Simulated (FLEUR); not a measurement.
# Magnetic state of PrIn from several starts, part 2 of 2

A self-consistent run ends on one state, which hangs on the start. Several orders of PrIn are started in FLEUR and their energies compared.

FLEUR MaX-R8.1; PBE with U = 6 eV on Pr f; all-electron FLAPW, Dirac cores, scalar-relativistic bands.

So far, largest spin moment in the muffin-tin sphere (μB): step 2 (order 1, typed as ferro +) 2.06.

### Step 3. Run 2 (antiferro q=(0,1/2,1/2) +-)

An opposed order shows whether neighbours prefer unlike signs.

The cell is doubled to 4 atoms to hold this order. The mesh is halved along the doubled vector, so that both cells sample the same points. The k list default-1 (kpts.xml, not shown) is a Γ-centred 6×3×6 mesh.

Contents of inp.xml:

```
<?xml version="1.0" encoding="UTF-8" standalone="no"?>
<fleurInput fleurInputVersion="0.39">
   <comment>
      PrIn
   </comment>
   <calculationSetup>
      <cutoffs Kmax="3.6" Gmax="10.8" GmaxXC="10.8" numbands="0"/>
      <scfLoop itmax="130" minDistance="0.0001" maxIterBroyd="15" imix="Anderson" alpha="0.05" precondParam="0.0" spinf="2.0" sdNocoIR="T"/>
      <coreElectrons ctail="T" frcor="F" kcrel="0" coretail_lmax="0"/>
      <xcFunctional name="pbe" relativisticCorrections="F"/>
      <magnetism jspins="2"/>
      <soc l_soc="F" theta="0.0" phi="0.0" spav="F"/>
      <expertModes spex="0" secvar="F"/>
      <geometryOptimization l_f="F" forcealpha="1.0" forcemix="BFGS" epsdisp="0.00001" epsforce="0.00001"/>
      <ldaU l_linMix="F" mixParam="0.05" spinf="1.0"/>
   </calculationSetup>
   <cell>
      <bzIntegration valenceElectrons="52.0" mode="hist" fermiSmearingEnergy="0.00293995">
         <kPointListSelection listName="default-1"/>
         <xi:include xmlns:xi="http://www.w3.org/2001/XInclude" href="kpts.xml"> </xi:include>
      </bzIntegration>
      <xi:include xmlns:xi="http://www.w3.org/2001/XInclude" href="sym.xml"> </xi:include>
      <bulkLattice scale="1.0">
         <bravaisMatrix>
            <row-1>    7.3675324439878116     0.0000000000000000     0.0000000000000000</row-1>
            <row-2>    0.0000000000000000    14.7350648879756232     0.0000000000000000</row-2>
            <row-3>    0.0000000000000000     7.3675324439878116     7.3675324439878116</row-3>
         </bravaisMatrix>
      </bulkLattice>
   </cell>
   <atomSpecies>
      <species name="Praseodymi2.001" element="Pr" atomicNumber="59">
         <mtSphere radius="2.8" gridPoints="925" logIncrement="0.014"/>
         <atomicCutoffs lmax="10" lnonsphr="8"/>
         <electronConfig flipSpins="F">
            <coreConfig>(1s1/2) (2s1/2) (2p1/2) (2p3/2) (3s1/2) (3p1/2) (3p3/2) (4s1/2) (3d3/2) (3d5/2) (4p1/2) (4p3/2) (4d3/2) (4d5/2)</coreConfig>
            <valenceConfig>(5s1/2) (5p1/2) (5p3/2) (6s1/2) (4f5/2) (4f7/2)</valenceConfig>
            <stateOccupation state="(4f5/2)" spinUp="0.7862142857143" spinDown="0.4995"/>
            <stateOccupation state="(4f7/2)" spinUp="1.7142857142857" spinDown="0.0"/>
         </electronConfig>
         <energyParameters s="6" p="6" d="5" f="4"/>
         <ldaU l="3" U="6.0" J="0.0" l_amf="F"/>
         <lo type="SCLO" l="0" n="5" eDeriv="0"/>
         <lo type="SCLO" l="1" n="5" eDeriv="0"/>
      </species>
      <species name="Praseodymi-2.001" element="Pr" atomicNumber="59">
         <mtSphere radius="2.8" gridPoints="925" logIncrement="0.014"/>
         <atomicCutoffs lmax="10" lnonsphr="8"/>
         <electronConfig flipSpins="F">
            <coreConfig>(1s1/2) (2s1/2) (2p1/2) (2p3/2) (3s1/2) (3p1/2) (3p3/2) (4s1/2) (3d3/2) (3d5/2) (4p1/2) (4p3/2) (4d3/2) (4d5/2)</coreConfig>
            <valenceConfig>(5s1/2) (5p1/2) (5p3/2) (6s1/2) (4f5/2) (4f7/2)</valenceConfig>
            <stateOccupation state="(4f5/2)" spinUp="0.4995" spinDown="0.7862142857143"/>
            <stateOccupation state="(4f7/2)" spinUp="0.0" spinDown="1.7142857142857"/>
         </electronConfig>
         <energyParameters s="6" p="6" d="5" f="4"/>
         <ldaU l="3" U="6.0" J="0.0" l_amf="F"/>
         <lo type="SCLO" l="0" n="5" eDeriv="0"/>
         <lo type="SCLO" l="1" n="5" eDeriv="0"/>
      </species>
      <species name="Indium (In)" element="In" atomicNumber="49">
         <mtSphere radius="2.8" gridPoints="925" logIncrement="0.014"/>
         <atomicCutoffs lmax="10" lnonsphr="8"/>
         <electronConfig flipSpins="F">
            <coreConfig>(1s1/2) (2s1/2) (2p1/2) (2p3/2) (3s1/2) (3p1/2) (3p3/2) (4s1/2) (3d3/2) (3d5/2) (4p1/2) (4p3/2)</coreConfig>
            <valenceConfig>(5s1/2) (4d3/2) (4d5/2) (5p1/2) (5p3/2)</valenceConfig>
            <stateOccupation state="(5p1/2)" spinUp="0.166667" spinDown="0.166667"/>
            <stateOccupation state="(5p3/2)" spinUp="0.333333" spinDown="0.333333"/>
         </electronConfig>
         <energyParameters s="5" p="5" d="5" f="4"/>
         <lo type="SCLO" l="2" n="4" eDeriv="0"/>
      </species>
   </atomSpecies>
   <atomGroups>
      <atomGroup species="Praseodymi2.001">
         <relPos label="                   1">1.000/2.000 .0000000000 1.000/2.000</relPos>
         <force calculate="T" relaxXYZ="TTT"/>
      </atomGroup>
      <atomGroup species="Praseodymi-2.001">
         <relPos label="                   2">1.000/2.000 1.000/2.000 1.000/2.000</relPos>
         <force calculate="T" relaxXYZ="TTT"/>
      </atomGroup>
      <atomGroup species="Indium (In)">
         <relPos label="                   3">.0000000000 .0000000000 .0000000000</relPos>
         <relPos label="                   4">.0000000000 1.000/2.000 .0000000000</relPos>
         <force calculate="T" relaxXYZ="TTT"/>
      </atomGroup>
   </atomGroups>
   <output dos="F" band="F" slice="F">
      <bandDOS minEnergy="-.5*Htr" maxEnergy="0.5*Htr" sigma="0.015" storeEVData="T"/>
      <plotting iplot="0" polar="F">
         <plot TwoD="T" vec1="  1.0  0.0  0.0" vec2="  0.0  1.0  0.0" vec3="  0.0  0.0  1.0" zero="  0.0  0.0  0.0" file="plot"/>
      </plotting>
      <moessbauerParams electricFieldGradient="F" isomerShift="F" coreHyperfine="F" valenceHyperfine="F"/>
   </output>
</fleurInput>
```

Contents of crystal.txt:

```
PrIn
&input film=F cartesian=F /
3.89873027000  0.00000000000  0.00000000000
0.00000000000  7.79746054000  0.00000000000
0.00000000000  3.89873027000  3.89873027000
1.8897261246
1.0 1.0 1.0

4
59 0.50000000000  0.00000000000  0.50000000000 : 2.001
59 0.50000000000  0.50000000000  0.50000000000 : -2.001
49 0.00000000000  0.00000000000  0.00000000000
49 0.00000000000  0.50000000000  0.00000000000

&kpt div1=6 div2=3 div3=6 gamma=T /
```

The run is started by

```bash
> OMP_NUM_THREADS=1 inpgen -f crystal.txt > inpgen.log  # inp.xml is then edited as shown
> OMP_NUM_THREADS=1 mpirun -n 4 fleur_MPI > fleur.log
```

Log:

```text
[banner, memory and clock lines left out]
Welcome to FLEUR        (www.flapw.de)
      MaX-Release 8.1          (www.max-centre.eu)

 ========== k-point set info ==========
 Selected k-point list: default-1
 k-point list type: mesh
 6 x 3 x 6
 Number of k points: 32

 ------------Calculation Setup---------------------------
 Number of PE/node        :            4
 Number of OMP-threads    :            1
 k-points in parallel     :            4
 pe's per k-point         :            1
 No of k-point loops      :            8
 Eigenvalue solver        :       lapack
 Number of basis functions:          683
 Approximate size of matrices (H+S) per k-point:         0.007 GB
 Iteration:     1   Distance:      27.49682836 me/bohr^3
 Iteration:     2   Distance:      22.92134409 me/bohr^3
 Iteration:     3   Distance:      21.29696898 me/bohr^3
 Iteration:     4   Distance:      17.70814432 me/bohr^3
 Iteration:     5   Distance:      27.60790114 me/bohr^3
 Iteration:     6   Distance:      30.55983818 me/bohr^3
 Invalid elements in DFT+U matrix after mixing:
 Reset of history
 Iteration:     7   Distance:      33.76075494 me/bohr^3
 Iteration:     8   Distance:      25.64040569 me/bohr^3
 Iteration:     9   Distance:       8.51321951 me/bohr^3
 Iteration:    10   Distance:       5.78033530 me/bohr^3
[... 11 iterations left out ...]
 Iteration:    22   Distance:       0.00138623 me/bohr^3
 Iteration:    23   Distance:       0.00129654 me/bohr^3
 Iteration:    24   Distance:       0.00117452 me/bohr^3
 Iteration:    25   Distance:       0.00072901 me/bohr^3
 Iteration:    26   Distance:       0.00085461 me/bohr^3
 Iteration:    27   Distance:       0.00055420 me/bohr^3
 Iteration:    28   Distance:       0.00053839 me/bohr^3
 Iteration:    29   Distance:       0.00033424 me/bohr^3
 Iteration:    30   Distance:       0.00020800 me/bohr^3
 Iteration:    31   Distance:       0.00009752 me/bohr^3

 ********************************************************************
 Run finished successfully
 Stop message:
   all done
 ********************************************************************

--- out.xml (last complete iteration) ---
<iteration numberForCurrentRun="   31" overallNumber="   31">
         [... left out ...]
         <bandgap value="0.0011445669" units="eV"/>
         <sumValenceSingleParticleEnergies value="-9.4520316684" units="Htr"/>
         <FermiEnergy value="0.3130026557" units="Htr"/>
         <valenceDensity>
            <mtCharges spin="1">
               <mtCharge atomType="1" total="6.3876441" s="1.0449718" p="2.8869289" d="0.4712199" f="1.9838555"/>
               <mtCharge atomType="2" total="4.3229134" s="1.0411539" p="2.8749456" d="0.3867395" f="0.0194264"/>
               <mtCharge atomType="3" total="5.9172076" s="0.5319743" p="0.4247914" d="4.9550329" f="0.0042562"/>
            </mtCharges>
            <mtCharges spin="2">
               <mtCharge atomType="1" total="4.3229127" s="1.0411539" p="2.8749455" d="0.3867390" f="0.0194264"/>
               <mtCharge atomType="2" total="6.3876449" s="1.0449718" p="2.8869289" d="0.4712206" f="1.9838556"/>
               <mtCharge atomType="3" total="5.9172076" s="0.5319743" p="0.4247914" d="4.9550329" f="0.0042562"/>
            </mtCharges>
            <spinDependentCharge spin="1" total="26.0000000" interstitial="3.4550273" mtSpheres="22.5449726"/>
            <spinDependentCharge spin="2" total="26.0000000" interstitial="3.4550273" mtSpheres="22.5449727"/>
            <totalCharge value="52.0000000000"/>
         </valenceDensity>
         [... left out ...]
         <magneticMomentsInMTSpheres units="muBohr">
            <globalMagMoment atomType="1" vec="0.00000   0.00000   2.06473"/>
            <localMagMoment atomType="1" vec="0.00000   0.00000   2.06473"/>
            <globalMagMoment atomType="2" vec="0.00000   0.00000  -2.06473"/>
            <localMagMoment atomType="2" vec="0.00000   0.00000  -2.06473"/>
            <globalMagMoment atomType="3" vec="0.00000   0.00000   0.00000"/>
            <localMagMoment atomType="3" vec="0.00000   0.00000   0.00000"/>
         </magneticMomentsInMTSpheres>
         [... left out ...]
         <totalEnergy value="   -30252.1746901875" units="Htr">
            <sumOfEigenvalues value="   -18484.8516017745">
               <coreElectrons value="-18475.3995701061"/>
               <valenceElectrons value="-9.4520316684"/>
            </sumOfEigenvalues>
            <densityCoulombPotentialIntegral value="-49748.9322690735"/>
            <densityEffectivePotentialIntegral value="-50732.6570156688"/>
            <chargeDenXCDenIntegral value="-753.4213877776"/>
            <FockExchangeEnergyValence value="0.0000000000"/>
            <FockExchangeEnergyCore value="0.0000000000"/>
         [... left out ...]
            <dftUCorrection value="-0.4253999841"/>
            <tkbTimesEntropy value="0.0013241286"/>
            <freeEnergy value="-30252.1760143161"/>
            <extrapolationTo0K value="-30252.1753522518"/>
         </totalEnergy>
         [... left out ...]
         <ldaUDensityMatrixConvergence>
            <distance spin="1" distance="0.000008"/>
            <distance spin="2" distance="0.000008"/>
         </ldaUDensityMatrixConvergence>
         <densityConvergence units="me/bohr^3">
            <chargeDensity spin="1" distance="0.0000609334"/>
            <chargeDensity spin="2" distance="0.0000585138"/>
            <overallChargeDensity distance="0.0000690218"/>
            <spinDensity distance="0.0000975166"/>
         </densityConvergence>
      </iteration>
```

Run time: 90 s. Hardware: 4 MPI ranks of AMD EPYC 9R14 (Zen 4), shared host; peak memory 0.44 GiB.

Spin moment in the muffin-tin sphere by atom:

| atom | spin moment in the muffin-tin sphere (μB) |
| --- | --- |
| Pr1 | 2.06 |
| Pr2 | -2.06 |
| In3 | 0.00 |
| In4 | 0.00 |

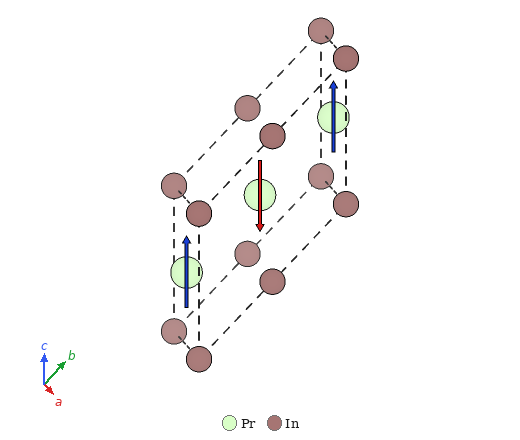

Spin moment in the muffin-tin sphere as arrows, the longest 2.06 μB. Up and down stand for the sign. Arrows give size and sign along the axis of quantisation, drawn up and down the page. The two directions have two colours. Some periodic images of atoms are drawn too.

This step gave:

* free energy: -823203.6463 eV
* program's band gap on this mesh (in a metal only a level spacing): 0.001145 eV
* magnetization: 0 μB
* final state: antiferromagnetic

It lies 1776 meV a seeded atom under the first start (under a U so large a difference can come mostly from another filling of the orbitals), and its largest moment is 2.06 μB against 2.06 μB.

### Step 4. Start 3: antiferro q=(1/2,1/2,1/2) +-

An opposed order shows whether neighbours prefer unlike signs.

This order needs a doubled cell of 4 atoms. The mesh is halved along the doubled vector, so that both cells sample the same points. The k list default-1 (kpts.xml, not shown) is a Γ-centred 3×6×6 mesh.

Edit inp.xml of step 3 so:

```diff
@@ -24,5 +24,5 @@
          <bravaisMatrix>
-            <row-1>    7.3675324439878116     0.0000000000000000     0.0000000000000000</row-1>
-            <row-2>    0.0000000000000000    14.7350648879756232     0.0000000000000000</row-2>
-            <row-3>    0.0000000000000000     7.3675324439878116     7.3675324439878116</row-3>
+            <row-1>   14.7350648879756232     0.0000000000000000     0.0000000000000000</row-1>
+            <row-2>    7.3675324439878116     7.3675324439878116     0.0000000000000000</row-2>
+            <row-3>    7.3675324439878116     0.0000000000000000     7.3675324439878116</row-3>
          </bravaisMatrix>
@@ -74,3 +74,3 @@
       <atomGroup species="Praseodymi2.001">
-         <relPos label="                   1">1.000/2.000 .0000000000 1.000/2.000</relPos>
+         <relPos label="                   1">1.000/2.000 1.000/2.000 1.000/2.000</relPos>
          <force calculate="T" relaxXYZ="TTT"/>
@@ -78,3 +78,3 @@
       <atomGroup species="Praseodymi-2.001">
-         <relPos label="                   2">1.000/2.000 1.000/2.000 1.000/2.000</relPos>
+         <relPos label="                   2">.0000000000 1.000/2.000 1.000/2.000</relPos>
          <force calculate="T" relaxXYZ="TTT"/>
@@ -82,4 +82,4 @@
       <atomGroup species="Indium (In)">
-         <relPos label="                   3">.0000000000 .0000000000 .0000000000</relPos>
-         <relPos label="                   4">.0000000000 1.000/2.000 .0000000000</relPos>
+         <relPos label="                   3">-1.000/4.000 .0000000000 .0000000000</relPos>
+         <relPos label="                   4">1.000/4.000 .0000000000 .0000000000</relPos>
          <force calculate="T" relaxXYZ="TTT"/>
```

Contents of crystal.txt:

```
PrIn
&input film=F cartesian=F /
7.79746054000  0.00000000000  0.00000000000
3.89873027000  3.89873027000  0.00000000000
3.89873027000  0.00000000000  3.89873027000
1.8897261246
1.0 1.0 1.0

4
59 0.75000000000  0.50000000000  0.50000000000 : 2.001
59 0.25000000000  0.50000000000  0.50000000000 : -2.001
49 0.00000000000  0.00000000000  0.00000000000
49 0.50000000000  0.00000000000  0.00000000000

&kpt div1=3 div2=6 div3=6 gamma=T /
```

Log:

```text
[banner, memory and clock lines left out]
Welcome to FLEUR        (www.flapw.de)
      MaX-Release 8.1          (www.max-centre.eu)

 ========== k-point set info ==========
 Selected k-point list: default-1
 k-point list type: mesh
 3 x 6 x 6
 Number of k points: 20

 [... set-up left out ...]
 Iteration:     1   Distance:      26.34953885 me/bohr^3
 Iteration:     2   Distance:      20.02455157 me/bohr^3
 Iteration:     3   Distance:      17.58991964 me/bohr^3
 Iteration:     4   Distance:      26.54475648 me/bohr^3
 Invalid elements in DFT+U matrix after mixing:
[...]
[... left out ...]
            <freeEnergy value="-30252.0971875620"/>
            <extrapolationTo0K value="-30252.0938892505"/>
         </totalEnergy>
         [... left out ...]
         <ldaUDensityMatrixConvergence>
            <distance spin="1" distance="0.000004"/>
            <distance spin="2" distance="0.000003"/>
         </ldaUDensityMatrixConvergence>
         <densityConvergence units="me/bohr^3">
            <chargeDensity spin="1" distance="0.0000179799"/>
            <chargeDensity spin="2" distance="0.0000175522"/>
            <overallChargeDensity distance="0.0000268776"/>
            <spinDensity distance="0.0000232445"/>
         </densityConvergence>
      </iteration>
```

It took 91 s on 4 MPI ranks; peak memory 0.39 GiB; 6 min of CPU time.

Spin moment in the muffin-tin sphere by atom:

| atom | spin moment in the muffin-tin sphere (μB) |
| --- | --- |
| Pr1 | 2.51 |
| Pr2 | -2.51 |
| In3 | 0.00 |
| In4 | 0.00 |

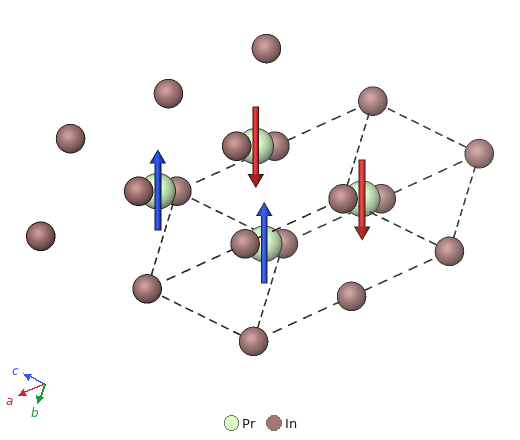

Spin moment in the muffin-tin sphere as arrows, the longest 2.51 μB. Up and down stand for the sign. Arrows give size and sign along the axis of quantisation, drawn up and down the page. The two directions have two colours. 1×1×2 cells are drawn. Some periodic images of atoms are drawn too.

Numbers from this step:

| Quantity | Value |
| --- | --- |
| free energy | -823201.5013 eV |
| program's band gap on this mesh (in a metal only a level spacing) | 0.005174 eV |
| magnetization | 0 μB |
| final state | antiferromagnetic |

It lies 704 meV a seeded atom under the first start (under a U so large a difference can come mostly from another filling of the orbitals), and its largest moment is 2.51 μB against 2.06 μB.

### Step 5. The states side by side

Free energies are divided by the number of seeded atoms, so that cells of unlike size compare. Wavevectors q in the names are fractions of the primitive cell's reciprocal vectors.

Orders:

| start | final state | typed order kept | energy over the lowest (meV a seeded atom) | largest sphere moment (μB) | net moment (μB a primitive cell) | mesh matched | CPU time (s) |
| --- | --- | --- | --- | --- | --- | --- | --- |
| ferro + | ferromagnetic | yes | 1776 | 2.062 | 2.043 | yes | 85.28 |
| antiferro q=(0,1/2,1/2) +- | antiferromagnetic | yes | 0 | 2.065 | 0 | yes | 357.6 |
| antiferro q=(1/2,1/2,1/2) +- | antiferromagnetic | yes | 1072 | 2.505 | 0 | yes | 361.8 |

Eigenvalues of the occupation matrices of the first corrected atom:

| start | majority spin | minority spin |
| --- | --- | --- |
| ferro + | 0.98 0.36 0.36 0.36 0.00 0.00 0.00 | 0.00 0.00 0.00 0.00 0.00 0.00 0.00 |
| antiferro q=(0,1/2,1/2) +- | 0.98 0.98 0.01 0.01 0.00 0.00 0.00 | 0.00 0.00 0.00 0.00 0.00 0.00 0.00 |
| antiferro q=(1/2,1/2,1/2) +- | 0.94 0.74 0.74 0.00 0.00 0.00 0.00 | 0.00 0.00 0.00 0.00 0.00 0.00 0.00 |

### Step 6. Results

```json
{
  "moments, largest by run": "2.06, 2.06, 2.51 μB",
  "spread of the energies": "1776 meV a seeded atom"
}
```

**Reading.** No order can be named lowest. Under a U these runs seem to end in unlike orbital states: the occupations of the corrected shell differ between them, or their energies lie too far apart for exchange. The differences are then no exchange energies. Open f shells have many stationary orbital fillings, so the state need not be the lowest, and spin-only moments miss the orbital part.

[Logs and program files are shortened in this print: banners, set-up blocks, solver, clock and traceback lines can be left out without a mark of their own.]

[Logs are printed without paths, hosts, clocks, repeated set-up lines and the standing remarks that a program may print on its own settings, such as how far it seeks lower states.]

[Hosts, paths, dates, database ids (printed as entryN), source tags and the programs' standing remarks are cut or masked in the printed files.]

[Where a cell is said to come from a database of computed structures, the database is the Materials Project.]
